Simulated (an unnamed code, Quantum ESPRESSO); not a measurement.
# BP (P6_3mc): Raman and infrared activity, part 2 of 3

Which lines does BP (P6_3mc) show in Raman and infrared spectra?

Quantum ESPRESSO 8.0 development, patched; DFT LDA, scalar-relativistic, plane waves, PseudoDojo norm-conserving pseudopotentials.

So far. Step 2 (A probe with smearing): A gap of 0.93 eV opens on this mesh, so the crystal is taken as an insulator; the start stands at -5.0 GPa. Step 4 (Self-consistent run for the response): The cell stands at -0.014 GPa, close enough for phonons. The relaxed cell has a = 3.156, c = 5.237 Å (conventional setting).

### 5. Zone-centre response

At q = 0 one unit cell holds all displacements; symmetry groups them into irreducible representations that are solved one by one. The response to a field gives ε∞ and the Born charges, which polar modes need. Third-order response adds the Raman tensors.

ph.in

```
phonons
&INPUTPH
  prefix = 'x'
  outdir = './tmp'
  fildyn = 'g.dyn'
  tr2_ph = 1.0d-18
  epsil  = .true.
  lraman = .true.
  elop   = .true.
/
0.000000000000 0.000000000000 0.000000000000
```

The run is started by

```sh
OMP_NUM_THREADS=1 mpirun -n 8 ph.x -nk 8 -in ph.in > ph.out
```

Log:

```text
[banners, grids, parts of the stress and lines that vanish by symmetry left out]
[banner, memory and clock lines left out]
Program PHONON v.8.0dev

[...]
(   1q-points):
[...]
Exchange-correlation= PW
                           (   1   4   0   0   0   0   0)
[...]
kinetic-energy cut-off    =      76.0000  Ry
     charge density cut-off    =     304.0000  Ry
     convergence threshold     =      1.0E-18
[...]
Exchange-correlation= PW
                           (   1   4   0   0   0   0   0)
[...]
q = (   0.0000000   0.0000000   0.0000000 )
     13 Sym.Ops. (with q -> -q+G )
     G cutoff =  273.8567  (  27319 G-vectors)     FFT grid: ( 36, 36, 60)
     number of k points=    76
[...]
Mode symmetry, C_6v (6mm)  point group:
[...]
Dielectric constant
[...]
End of electric fields calculation
          Dielectric constant in cartesian axis
          (       8.961419598       0.000000001       0.000000000 )
          (       0.000000001       8.961419599      -0.000000000 )
          (       0.000000000       0.000000000       9.418876079 )
          Effective charges (d Force / dE) in cartesian axis without acoustic sum rule applied (asr)
           atom    1  B     Mean Z*:       -0.66898
      Ex  (       -0.66778       -0.00000       -0.00000 )
      Ey  (       -0.00000       -0.66778       -0.00000 )
      Ez  (        0.00000       -0.00000       -0.67138 )
           atom    2  B     Mean Z*:       -0.66898
      Ex  (       -0.66778       -0.00000       -0.00000 )
      Ey  (       -0.00000       -0.66778        0.00000 )
      Ez  (        0.00000        0.00000       -0.67138 )
           atom    3  P     Mean Z*:        0.66649
      Ex  (        0.66384       -0.00000       -0.00000 )
      Ey  (       -0.00000        0.66384       -0.00000 )
      Ez  (        0.00000        0.00000        0.67180 )
           atom    4  P     Mean Z*:        0.66649
      Ex  (        0.66384       -0.00000       -0.00000 )
      Ey  (       -0.00000        0.66384       -0.00000 )
      Ez  (        0.00000       -0.00000        0.67180 )
          Effective charges Sum: Mean:       -0.00497
[...]
Effective charges (d Force / dE) in cartesian axis with asr applied:
           atom    1  B     Mean Z*:       -0.66773
[...]
atom    2  B     Mean Z*:       -0.66773
[...]
atom    3  P     Mean Z*:        0.66773
[...]
atom    4  P     Mean Z*:        0.66773
[...]
Dielectric constant from finite-differences
          (       8.961188599       0.000000001       0.000000000 )
          (       0.000000001       8.961188601       0.000000000 )
          (       0.000000000       0.000000000       9.418586223 )
[...]
(      -0.000000000      -0.000000000       7.804515617 )
          (      -0.000000000       0.000000000       0.000000001 )
          (       7.804515617       0.000000001       0.000000000 )
          (      -0.000000000       0.000000000       0.000000001 )
          (       0.000000000      -0.000000000       7.804515618 )
          (       0.000000001       7.804515618      -0.000000000 )
          (       7.804515617       0.000000001       0.000000000 )
          (       0.000000001       7.804515618      -0.000000000 )
[...]
(       0.000000000      -0.487513147      -0.546092409 )
          (      -0.000000000      -0.546092409      -0.000000000 )
          (      -0.393726157      -0.000000000       0.000000000 )
          (      -0.000000000      -0.393726157       0.000000000 )
          (       0.000000000       0.000000000       1.919614245 )
[...]
Representation #   1 mode #   1
[...]
End of self-consistent calculation
     Convergence has been achieved
     Representation #   2 mode #   2
[...]
End of self-consistent calculation
     Convergence has been achieved
     Representation #   3 mode #   3
[...]
End of self-consistent calculation
     Convergence has been achieved
     Representation #   4 mode #   4
[...]
End of self-consistent calculation
     Convergence has been achieved
     Representation #   5 modes #   5   6
[...]
End of self-consistent calculation
     Convergence has been achieved
     Representation #   6 modes #   7   8
[...]
End of self-consistent calculation
     Convergence has been achieved
     Representation #   7 modes #   9  10
[...]
End of self-consistent calculation
     Convergence has been achieved
     Representation #   8 modes #  11  12
[...]
End of self-consistent calculation
     Convergence has been achieved
[...]
Dielectric constant in cartesian axis
          (       8.961419598       0.000000001       0.000000000 )
          (       0.000000001       8.961419599      -0.000000000 )
          (       0.000000000       0.000000000       9.418876079 )
          Effective charges (d Force / dE) in cartesian axis without acoustic sum rule applied (asr)
           atom    1  B     Mean Z*:       -0.66898
      Ex  (       -0.66778       -0.00000       -0.00000 )
      Ey  (       -0.00000       -0.66778       -0.00000 )
      Ez  (        0.00000       -0.00000       -0.67138 )
           atom    2  B     Mean Z*:       -0.66898
      Ex  (       -0.66778       -0.00000       -0.00000 )
      Ey  (       -0.00000       -0.66778        0.00000 )
      Ez  (        0.00000        0.00000       -0.67138 )
           atom    3  P     Mean Z*:        0.66649
      Ex  (        0.66384       -0.00000       -0.00000 )
      Ey  (       -0.00000        0.66384       -0.00000 )
      Ez  (        0.00000        0.00000        0.67180 )
           atom    4  P     Mean Z*:        0.66649
      Ex  (        0.66384       -0.00000       -0.00000 )
      Ey  (       -0.00000        0.66384       -0.00000 )
      Ez  (        0.00000       -0.00000        0.67180 )
          Effective charges Sum: Mean:       -0.00497
[...]
Effective charges (d Force / dE) in cartesian axis with asr applied:
           atom    1  B     Mean Z*:       -0.66773
[...]
atom    2  B     Mean Z*:       -0.66773
[...]
atom    3  P     Mean Z*:        0.66773
[...]
atom    4  P     Mean Z*:        0.66773
[...]
q = (    0.000000000   0.000000000   0.000000000 )
[...]
freq (    1) =      -0.017786 [THz] =      -0.593293 [cm-1]
     freq (    2) =      -0.006542 [THz] =      -0.218206 [cm-1]
     freq (    3) =      -0.006542 [THz] =      -0.218206 [cm-1]
     freq (    4) =       6.422865 [THz] =     214.243722 [cm-1]
     freq (    5) =       6.422865 [THz] =     214.243722 [cm-1]
     freq (    6) =      15.582777 [THz] =     519.785504 [cm-1]
     freq (    7) =      23.251462 [THz] =     775.585293 [cm-1]
     freq (    8) =      23.387789 [THz] =     780.132678 [cm-1]
     freq (    9) =      23.387789 [THz] =     780.132678 [cm-1]
     freq (   10) =      24.208911 [THz] =     807.522356 [cm-1]
     freq (   11) =      24.525936 [THz] =     818.097173 [cm-1]
     freq (   12) =      24.525936 [THz] =     818.097173 [cm-1]
[...]
Mode symmetry, C_6v (6mm)  point group:
     freq (   1-   1) =         -0.6  [cm-1]   --> A_1             I+R
     freq (   2-   3) =         -0.2  [cm-1]   --> E_1             I+R
     freq (   4-   5) =        214.2  [cm-1]   --> E_2             R
     freq (   6-   6) =        519.8  [cm-1]   --> B_1
     freq (   7-   7) =        775.6  [cm-1]   --> B_1
     freq (   8-   9) =        780.1  [cm-1]   --> E_2             R
     freq (  10-  10) =        807.5  [cm-1]   --> A_1             I+R
     freq (  11-  12) =        818.1  [cm-1]   --> E_1             I+R
```

This step gave:

```yaml
miss_of_the_charge_sum_rule: 0.007880 e
largest_acoustic_frequency_at_the_zone_centre_before_the_sum_rule: -0.59 cm⁻¹
highest_optical_zone_centre_mode_no_lo_to_term: 818.1 cm⁻¹
lowest_optical_zone_centre_mode: 214.2 cm⁻¹
mean_high_frequency_dielectric_constant: 9.114
largest_born_charge_in_size_third_of_the_trace: 0.669 e
```

Born charge (rows field, columns displacement), before the sum rule (e), principal values of the symmetric part by kind of site:

| atom | atoms with these values | low | middle | high | mean |
| --- | --- | --- | --- | --- | --- |
| B1 | 2 | -0.6714 | -0.6678 | -0.6678 | -0.6690 |
| P3 | 2 | 0.6638 | 0.6638 | 0.6718 | 0.6665 |

In full for P3:

```
0.6638 0.0000 0.0000
0.0000 0.6638 0.0000
0.0000 0.0000 0.6718
```

High-frequency dielectric tensor:

```
8.96 0.00 0.00
0.00 8.96 0.00
0.00 0.00 9.42
```

The acoustic modes at Γ come out as far as 0.6 cm⁻¹ from zero, where they should vanish, a small numerical error; the Born charges miss their sum rule by 0.0079 e, which is good.

### 6. Zone-centre analysis

A rigid shift of the crystal must cost nothing, but grids and finite bases break this; the acoustic sum rule is imposed before the matrix is diagonalised again. With Born charges the intensities follow, and the static dielectric tensor.

dynmat.in

```
&INPUT
  fildyn = 'g.dyn'
  asr    = 'crystal'
  fileig = 'dynmat.eig'
  lperm  = .true.
/
```

The run is started by

```sh
dynmat.x -in dynmat.in > dynmat.out
```

Log:

```text
[banner, memory and clock lines left out]
Program DYNMAT v.8.0dev

     Reading Dynamical Matrix from file g.dyn
     ...Force constants read
     ...epsilon and Z* read
     ...Raman cross sections read
     Acoustic Sum Rule: || Z*(ASR) - Z*(orig)|| =    5.587162E-03
     Acoustic Sum Rule: ||dyn(ASR) - dyn(orig)||=    7.257754E-07
     A direction for q was not specified:TO-LO splitting will be absent

     Polarizability (A^3 units)
     multiply by 0.269932 for Clausius-Mossotti correction (not under assume_isolated = 'mt')
        28.615376    0.000000    0.000000
         0.000000   28.615376    0.000000
         0.000000   -0.000000   30.259592

     IR activities are in (D/A)^2/amu units
     Raman activities are in A^4/amu units
     multiply Raman by 0.005309 for Clausius-Mossotti correction (not under assume_isolated = 'mt')

# mode   [cm-1]    [THz]      IR          Raman   depol.fact
    1     -0.00   -0.0000    0.0000         0.0001    0.7285
    2     -0.00   -0.0000    0.0000         0.0001    0.7450
    3     -0.00   -0.0000    0.0000         0.0004    0.1909
    4    214.24    6.4229    0.0000         1.6534    0.7500
    5    214.24    6.4229    0.0000         1.6534    0.7500
    6    519.79   15.5828    0.0000         0.0000    0.5840
    7    775.59   23.2515    0.0000         0.0000    0.7467
    8    780.13   23.3878    0.0000       104.5371    0.7500
    9    780.13   23.3878    0.0000       104.5371    0.7500
   10    807.52   24.2089    2.5971       505.5234    0.5783
   11    818.10   24.5259    2.5526        71.8379    0.7500
   12    818.10   24.5259    2.5526        71.8379    0.7500

Electronic dielectric permittivity tensor (relative, adimensional)
         8.961420    0.000000    0.000000
         0.000000    8.961420    0.000000
         0.000000   -0.000000    9.418876

 ... with zone-center polar mode contributions
         9.141517    0.000000   -0.000000
         0.000000    9.141517   -0.000000
        -0.000000   -0.000000    9.606945

)
[end of the log left out, with the tail of the file of modes that dynmat.x writes under the same name]
```

Numbers from this step:

```yaml
mean_static_dielectric_constant: 9.297
```

Unit eigenvectors of the mass-weighted matrix after the sum rule; no LO-TO term. The modes at Γ (shares of kinetic energy by element, %):

```csv
mode,frequency (cm⁻¹),symmetry,B %,P %
1,0.0,acoustic,26,74
2,0.0,acoustic,26,74
3,0.0,acoustic,26,74
4,214.2,E2,24,76
5,214.2,E2,24,76
6,519.8,B1,0,100
7,775.6,B1,100,0
8,780.1,E2,76,24
9,780.1,E2,76,24
10,807.5,A1,74,26
11,818.1,E1,74,26
12,818.1,E1,74,26
```

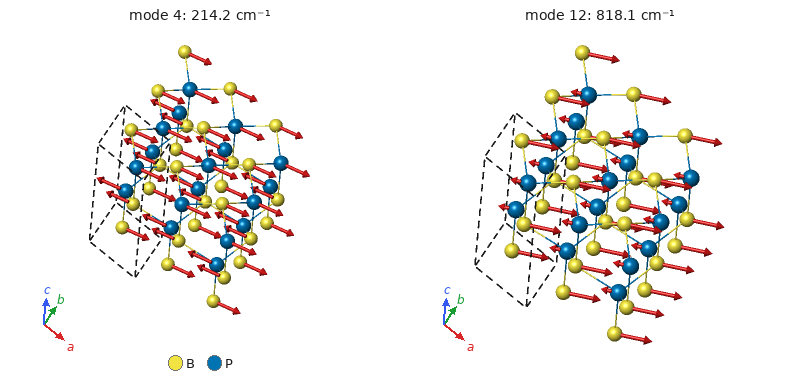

Displacement patterns of modes 4 and 12 at Γ; arrows are exaggerated. 3×3×1 cells are drawn. Some periodic images of atoms are drawn too.

Degenerate modes summed, no LO-TO term. Infrared lines, with heights relative to the strongest:

```csv
position (cm⁻¹),lines merged,label,"IR intensity, relative"
214,2,E2,0.0
520,1,B1,0.0
776,1,B1,0.0
780,2,E2,0.0
808,1,A1,51
818,2,E1,100
```

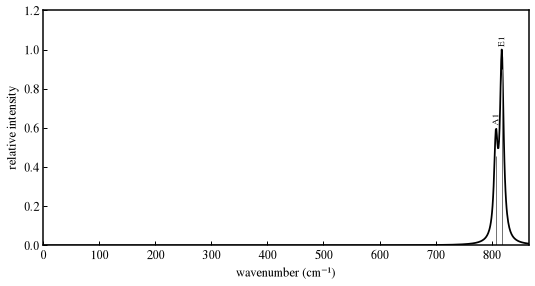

The infrared spectrum, broadened with Lorentzians of width 8 cm⁻¹; bars mark the lines.

Degenerate modes summed. Raman lines, with heights relative to the strongest:

```csv
position (cm⁻¹),lines merged,label,"Raman activity, relative"
214,2,E2,0.7
520,1,B1,0.0
776,1,B1,0.0
780,2,E2,41
808,1,A1,100
818,2,E1,28
```

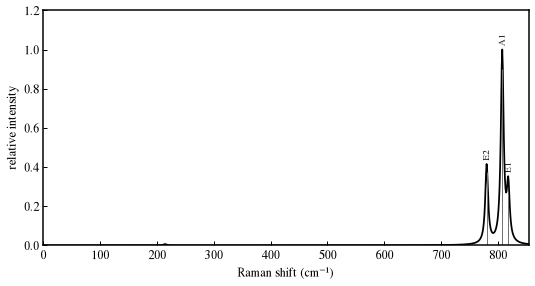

The Raman spectrum, broadened with Lorentzians of width 6 cm⁻¹; bars mark the lines.

Static dielectric tensor (ions relaxed, fixed cell):

```
9.14 0.00 0.00
0.00 9.14 0.00
0.00 0.00 9.61
```

The rule moves no optical mode by more than 0.1 cm⁻¹.

### 7. Sum rules set otherwise: a sum rule for molecules or wires on a crystal

This rule also removes rotations, which suits molecules and not a crystal; it is tried to see the harm.

dynmat.in

```
&INPUT
  fildyn = 'g.dyn'
  asr    = 'zero-dim'
  fileig = 'dynmat.eig'
  lperm  = .true.
/
```

The run is started by

```sh
dynmat.x -in dynmat.in > dynmat.out
```

Log:

```text
[banner, memory and clock lines left out]
Program DYNMAT v.8.0dev

     Reading Dynamical Matrix from file g.dyn
     ...Force constants read
     ...epsilon and Z* read
     ...Raman cross sections read
     Warning: this looks like a crystal, not a molecule in a box: use asr = 'crystal'
     Acoustic Sum Rule: || Z*(ASR) - Z*(orig)|| =    5.587162E-03
     Acoustic Sum Rule: ||dyn(ASR) - dyn(orig)||=    1.317331E+00
     Message from routine dynmat:
     WARNING: the charges keep any dipole. Ignore the strengths of the modes set to zero; with q typed a rigid rotation may get a frequency
     A direction for q was not specified:TO-LO splitting will be absent

     Polarizability (A^3 units)
     multiply by 0.269932 for Clausius-Mossotti correction (not under assume_isolated = 'mt')
        28.615376    0.000000    0.000000
         0.000000   28.615376    0.000000
         0.000000   -0.000000   30.259592

     IR activities are in (D/A)^2/amu units
     Raman activities are in A^4/amu units
     multiply Raman by 0.005309 for Clausius-Mossotti correction (not under assume_isolated = 'mt')

# mode   [cm-1]    [THz]      IR          Raman   depol.fact
    1     -0.00   -0.0000    1.4181        55.1177    0.7500
    2     -0.00   -0.0000    0.3794        34.3428    0.7500
    3     -0.00   -0.0000    0.1749        54.8654    0.7500
    4     -0.00   -0.0000    0.0208         5.8965    0.7500
    5      0.00    0.0000    0.0069         1.9091    0.7500
    6      0.00    0.0000    1.1251        37.7194    0.7500
    7    228.71    6.8564    0.0831        15.5625    0.7500
    8    245.55    7.3613    0.0000        39.2696    0.7500
    9    554.47   16.6226    0.1560        17.9977    0.7500
   10    781.44   23.4268    0.0165        21.1126    0.7500
   11    807.52   24.2089    2.5971       505.5234    0.5783
   12    807.56   24.2102    1.7244        72.2640    0.7500

Electronic dielectric permittivity tensor (relative, adimensional)
         8.961420    0.000000    0.000000
         0.000000    8.961420    0.000000
         0.000000   -0.000000    9.418876

 ... with zone-center polar mode contributions
         9.130220   -0.097457   -0.000000
        -0.097457    9.017686    0.000000
        -0.000000    0.000000    9.606945

[end of the log left out, with the tail of the file of modes that dynmat.x writes under the same name]
```

The program raised no error, yet the settings are not those of a careful run.

The fault: a sum rule for molecules or wires on a crystal; 3 optical modes are projected out to zero frequency, as if they were rotations.

For a crystal the rule has to be 'simple' or 'crystal'.

Zone-centre frequencies as printed; negative means imaginary. Modes:

```
mode  frequency (cm⁻¹)
   1                 0
   2                 0
   3                 0
   4                 0
   5                 0
   6                 0
   7             228.7
   8             245.6
   9             554.5
  10             781.4
  11             807.5
  12             807.6
```

### 8. Sum rules set otherwise (asr simple)

The rule can be imposed in more than one way; the choices should agree where the raw error is small.

dynmat.in

```
&INPUT
  fildyn = 'g.dyn'
  asr    = 'simple'
  fileig = 'dynmat.eig'
  lperm  = .true.
/
```

The run is started by

```sh
dynmat.x -in dynmat.in > dynmat.out
```

Log:

```text
[banner, memory and clock lines left out]
Program DYNMAT v.8.0dev

     Reading Dynamical Matrix from file g.dyn
     ...Force constants read
     ...epsilon and Z* read
     ...Raman cross sections read
     A direction for q was not specified:TO-LO splitting will be absent

     Polarizability (A^3 units)
     multiply by 0.269932 for Clausius-Mossotti correction (not under assume_isolated = 'mt')
        28.615376    0.000000    0.000000
         0.000000   28.615376    0.000000
         0.000000   -0.000000   30.259592

     IR activities are in (D/A)^2/amu units
     Raman activities are in A^4/amu units
     multiply Raman by 0.005309 for Clausius-Mossotti correction (not under assume_isolated = 'mt')

# mode   [cm-1]    [THz]      IR          Raman   depol.fact
    1     -0.00   -0.0000    0.0000         0.0001    0.4712
    2     -0.00   -0.0000    0.0000         0.0004    0.2033
    3      0.00    0.0000    0.0000         0.0001    0.7319
    4    214.24    6.4229    0.0000         1.6534    0.7500
    5    214.24    6.4229    0.0000         1.6534    0.7500
    6    519.79   15.5828    0.0000         0.0000    0.6821
    7    775.59   23.2515    0.0000         0.0000    0.7494
    8    780.13   23.3878    0.0000       104.5371    0.7500
    9    780.13   23.3878    0.0000       104.5371    0.7500
   10    807.52   24.2089    2.5971       505.5234    0.5783
   11    818.10   24.5259    2.5526        71.8379    0.7500
   12    818.10   24.5259    2.5526        71.8379    0.7500

Electronic dielectric permittivity tensor (relative, adimensional)
         8.961420    0.000000    0.000000
         0.000000    8.961420    0.000000
         0.000000   -0.000000    9.418876

 ... with zone-center polar mode contributions
         9.141517    0.000000    0.000000
         0.000000    9.141517   -0.000000
         0.000000   -0.000000    9.606945

[end of the log left out, with the tail of the file of modes that dynmat.x writes under the same name]
```

Zone-centre frequencies as printed; negative means imaginary. Modes:

```csv
mode,frequency (cm⁻¹)
1,0
2,0
3,0
4,214.2
5,214.2
6,519.8
7,775.6
8,780.1
9,780.1
10,807.5
11,818.1
12,818.1
```

Against the first rule no mode moves by more than 0.1 cm⁻¹.

### 9. The LO-TO splitting (1 0 0)

A longitudinal polar mode sets up a macroscopic field that stiffens it; the term hangs on the direction from which q goes to zero.

dynmat.in

```
&INPUT
  fildyn = 'g.dyn'
  asr    = 'crystal'
  fileig = 'dynmat.eig'
  q(1)   = 1.0
  q(2)   = 0.0
  q(3)   = 0.0
/
```

The run is started by

```sh
dynmat.x -in dynmat.in > dynmat.out
```

Log:

```text
[banner, memory and clock lines left out]
Program DYNMAT v.8.0dev

     Reading Dynamical Matrix from file g.dyn
     ...Force constants read
     ...epsilon and Z* read
     ...Raman cross sections read
     Acoustic Sum Rule: || Z*(ASR) - Z*(orig)|| =    5.587162E-03
     Acoustic Sum Rule: ||dyn(ASR) - dyn(orig)||=    7.257754E-07

     Polarizability (A^3 units)
     multiply by 0.269932 for Clausius-Mossotti correction (not under assume_isolated = 'mt')
        28.615376    0.000000    0.000000
         0.000000   28.615376    0.000000
         0.000000   -0.000000   30.259592

     IR activities are in (D/A)^2/amu units
     Raman activities are in A^4/amu units
     multiply Raman by 0.005309 for Clausius-Mossotti correction (not under assume_isolated = 'mt')

# mode   [cm-1]    [THz]      IR          Raman   depol.fact
    1     -0.00   -0.0000    0.0000         0.0003    0.2373
    2     -0.00   -0.0000    0.0000         0.0002    0.3021
    3      0.00    0.0000    0.0000         0.0001    0.7498
    4    214.24    6.4229    0.0000         1.6534    0.7500
    5    214.24    6.4229    0.0000         1.6534    0.7500
    6    519.79   15.5828    0.0000         0.0000    0.5843
    7    775.59   23.2515    0.0000         0.0000    0.7487
    8    780.13   23.3878    0.0000       104.5371    0.7500
    9    780.13   23.3878    0.0000       104.5371    0.7500
   10    807.52   24.2089    2.5971       505.5234    0.5783
   11    818.10   24.5259    2.5526        71.8379    0.7500
   12    826.28   24.7712    2.5526        71.8379    0.7500

[end of the log left out, with the tail of the file of modes that dynmat.x writes under the same name]
```

This step gave:

```
highest mode moved by the LO-TO term : 826.3 cm⁻¹
```

Zone-centre frequencies as printed; negative means imaginary. Modes:

```
mode  frequency (cm⁻¹)
   1                 0
   2                 0
   3                 0
   4             214.2
   5             214.2
   6             519.8
   7             775.6
   8             780.1
   9             780.1
  10             807.5
  11             818.1
  12             826.3
```

The field moves one mode, from 818 to 826 cm⁻¹; the others stay.

(Part 2 of 3 ends here.)

[Host names and launcher messages were left out of these logs when they were recorded.]

[Logs are printed without paths, hosts, clocks, repeated set-up lines and the standing remarks that a program may print on its own settings, such as how far it seeks lower states.]

[Hosts, paths, dates, database ids (printed as entryN), source tags and the programs' standing remarks are cut or masked in the printed files.]
